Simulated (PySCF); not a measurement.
**LiH (SMILES [LiH]): PBE/cc-pVTZ**

What is the energy change on altering one bond length of LiH at PBE/cc-pVTZ? Input form: a Python script.

Program for the calculation: PySCF 2.14.0.

6 further runs of the same task are left out: 3 that didn't finish, 3 set aside as unsound or not needed.

## Step 1: The molecule

LiH has 2 atoms, charge 0, and is taken as a singlet. SMILES: `[LiH]`. Geometry: the measured bond length.

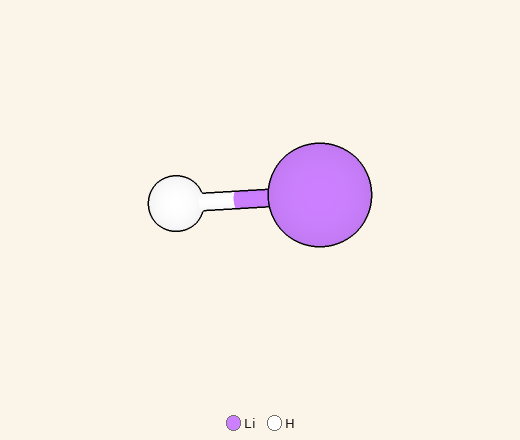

The structure, seen from a chosen angle (lithium purple, hydrogen white).

## Step 2: A single-point energy at PBE/cc-pVTZ

Input file run.py:

```python
from pyscf import gto, dft

system = gto.M(
    atom='''
Li     0.000000     0.000000     0.000000
H      0.000000     0.000000     1.595700
''',
    max_memory=1860,
    spin=0,
    verbose=3,
    basis='cc-pvtz',
)

calc0 = dft.RKS(system)
calc0.xc = 'pbe'
calc0.grids.level = 5
calc0.conv_tol = 1e-10
calc0.kernel()
if not calc0.converged:
    calc0 = calc0.newton().run(calc0.mo_coeff, calc0.mo_occ)

e_tot = calc0.e_tot
print('E(%s) = %.9f' % ('PBE', e_tot))
```

On the command line:

```
$ OMP_NUM_THREADS=1 python run.py
```

Output:

```text
converged SCF energy = -8.04552888168755
E(PBE) = -8.045528882
```

It took 1.7 s on 1 thread of Arm Neoverse V1, shared host; peak memory 0.23 GiB.

## Step 3: The distorted shape

Input file job.py:

```python
from pyscf import gto, dft

system = gto.M(
    atom='Li 0.000000 0.000000 -1.276600; H 0.000000 0.000000 1.595700',
    basis='cc-pvtz',
    spin=0,
    verbose=4,
    max_memory=1860,
)

calc0 = dft.RKS(system, xc='pbe')
calc0.conv_tol = 1e-10
calc0.grids.level = 5
calc0.kernel()
if not calc0.converged:
    calc0 = calc0.newton().run(calc0.mo_coeff, calc0.mo_occ)

energy = calc0.e_tot
print('E = %.10f Eh' % energy)
```

On the command line:

```
$ OMP_NUM_THREADS=1 python job.py
```

Output:

```text
PySCF version 2.14.0

[INPUT] num. atoms = 2
[INPUT] num. electrons = 4
[INPUT] charge = 0
[INPUT] spin (= nelec alpha-beta = 2S) = 0
[INPUT] symmetry False subgroup None
[INPUT] Mole.unit = angstrom
[INPUT] Symbol           X                Y                Z      unit          X                Y                Z       unit  Magmom
[INPUT]  1 Li     0.000000000000   0.000000000000  -1.276600000000 AA    0.000000000000   0.000000000000  -2.412424370620 Bohr   0.0
[INPUT]  2 H      0.000000000000   0.000000000000   1.595700000000 AA    0.000000000000   0.000000000000   3.015435976968 Bohr   0.0

nuclear repulsion = 0.552703976868712
number of shells = 15
number of NR pGTOs = 59
number of NR cGTOs = 44
basis = cc-pvtz
ecp = {}

******** <class 'pyscf.dft.rks.RKS'> ********
method = RKS
initial guess = minao
damping factor = 0
level_shift factor = 0
DIIS = <class 'pyscf.scf.diis.CDIIS'>
diis_start_cycle = 1
diis_space = 8
diis_damp = 0
SCF conv_tol = 1e-10
SCF conv_tol_grad = None
SCF max_cycles = 50
direct_scf = True
direct_scf_tol = 1e-13
XC library pyscf.dft.libxc version 7.0.0
    S. Lehtola, C. Steigemann, M. J.T. Oliveira, and M. A.L. Marques.,  SoftwareX 7, 1–5 (2018)
XC functionals = pbe
    J. P. Perdew, K. Burke, and M. Ernzerhof.,  Phys. Rev. Lett. 77, 3865 (1996)
    J. P. Perdew, K. Burke, and M. Ernzerhof.,  Phys. Rev. Lett. 78, 1396 (1997)
    J. P. Perdew, K. Burke, and M. Ernzerhof.,  Phys. Rev. Lett. 77, 3865 (1996)
    J. P. Perdew, K. Burke, and M. Ernzerhof.,  Phys. Rev. Lett. 78, 1396 (1997)
radial grids:
    Treutler-Ahlrichs [JCP 102, 346 (1995); DOI:10.1063/1.469408] (M4) radial grids

becke partition: Becke, JCP 88, 2547 (1988); DOI:10.1063/1.454033
pruning grids: <function nwchem_prune>
grids dens level: 5
symmetrized grids: False
atomic radii adjust function: <function treutler_atomic_radii_adjust>
small_rho_cutoff = 0
Set gradient conv threshold to 1e-05
Initial guess from minao.
tot grids = 65120
init E= -7.90137531789357
  HOMO = -0.216126463268712  LUMO = -0.0948600740648775  gap/eV = 3.29983
cycle= 1 E= -7.94068930767145  delta_E= -0.0393  |g|= 0.22  |ddm|= 0.816
  HOMO = -0.109421135397678  LUMO = -0.0414419454876587  gap/eV = 1.84981
cycle= 2 E= -7.5557245306313  delta_E= 0.385  |g|= 0.286  |ddm|= 1.51
  HOMO = -0.187703663762846  LUMO = -0.0659376638831883  gap/eV = 3.31342
cycle= 3 E= -7.96408127281043  delta_E= -0.408  |g|= 0.14  |ddm|= 1.48
  HOMO = -0.147506785494811  LUMO = -0.0773926267465357  gap/eV = 1.90790
cycle= 4 E= -7.98479920098683  delta_E= -0.0207  |g|= 0.0614  |ddm|= 0.207
  HOMO = -0.147448564921687  LUMO = -0.0940171607997224  gap/eV = 1.45394
cycle= 5 E= -7.98839990448103  delta_E= -0.0036  |g|= 0.0447  |ddm|= 0.0914
  HOMO = -0.149627197585967  LUMO = -0.100966984706909  gap/eV = 1.32411
cycle= 6 E= -7.98869282566664  delta_E= -0.000293  |g|= 0.0448  |ddm|= 0.0284
  HOMO = -0.148538642317898  LUMO = -0.0986882773125859  gap/eV = 1.35650
cycle= 7 E= -7.98856620080968  delta_E= 0.000127  |g|= 0.0455  |ddm|= 0.00831
  HOMO = -0.149712464594398  LUMO = -0.0998701478242405  gap/eV = 1.35628
cycle= 8 E= -7.98802982760536  delta_E= 0.000536  |g|= 0.0509  |ddm|= 0.0112
  HOMO = -0.143877594461617  LUMO = -0.0994387412783553  gap/eV = 1.20924
cycle= 9 E= -7.99064757091485  delta_E= -0.00262  |g|= 0.0136  |ddm|= 0.081
  HOMO = -0.143242494334861  LUMO = -0.100284547753817  gap/eV = 1.16895
cycle= 10 E= -7.99084055995418  delta_E= -0.000193  |g|= 0.00361  |ddm|= 0.0228
  HOMO = -0.142966525341639  LUMO = -0.100940024853198  gap/eV = 1.14360
cycle= 11 E= -7.99085661622845  delta_E= -1.61e-05  |g|= 0.000681  |ddm|= 0.0113
  HOMO = -0.143005693583167  LUMO = -0.100877918321745  gap/eV = 1.14636
cycle= 12 E= -7.99085714096457  delta_E= -5.25e-07  |g|= 8.49e-05  |ddm|= 0.00142
  HOMO = -0.143016151023078  LUMO = -0.100882846836368  gap/eV = 1.14651
cycle= 13 E= -7.99085714836334  delta_E= -7.4e-09  |g|= 2.09e-06  |ddm|= 0.000165
  HOMO = -0.143016825043173  LUMO = -0.100883629652541  gap/eV = 1.14650
cycle= 14 E= -7.99085714836772  delta_E= -4.38e-12  |g|= 4.78e-07  |ddm|= 4.91e-06
  HOMO = -0.143016536046019  LUMO = -0.100883564247475  gap/eV = 1.14650
Extra cycle  E= -7.99085714836357  delta_E= 4.15e-12  |g|= 2.05e-06  |ddm|= 5.19e-06
converged SCF energy = -7.99085714836357
E = -7.9908571484 Eh
```

Run time: 2.3 s. Hardware: 1 thread of Arm Neoverse V1, shared host; peak memory 0.23 GiB.

## Step 4: What came out

Level: PBE/cc-pVTZ.

| quantity | value |
| --- | --- |
| first shape: total energy | -8.04553 Eh |
| first shape: dipole moment | 5.58 D |
| first shape: HOMO energy | -4.35 eV |
| first shape: LUMO energy | -1.58 eV |
| first shape: HOMO–LUMO gap | 2.78 eV |
| distorted shape: total energy | -7.99086 Eh |
| distorted shape: dipole moment | 7.35 D |
| distorted shape: HOMO energy | -3.89 eV |
| distorted shape: LUMO energy | -2.75 eV |
| distorted shape: HOMO–LUMO gap | 1.15 eV |
| energy change with the Li1–H2 bond stretched from 1.596 to 2.872 Å | 1.488 eV |

What this shows: One bond (distorted shape) is far stretched, which a spin-restricted single reference describes badly; a broken-symmetry solution may lie lower. With the Li1–H2 bond stretched from 1.596 to 2.872 Å the energy rises by 1.49 eV (34 kcal/mol). The first shape isn't relaxed at this level, so the change isn't measured from a minimum. A restricted reference can't describe the breaking bond well at this length.
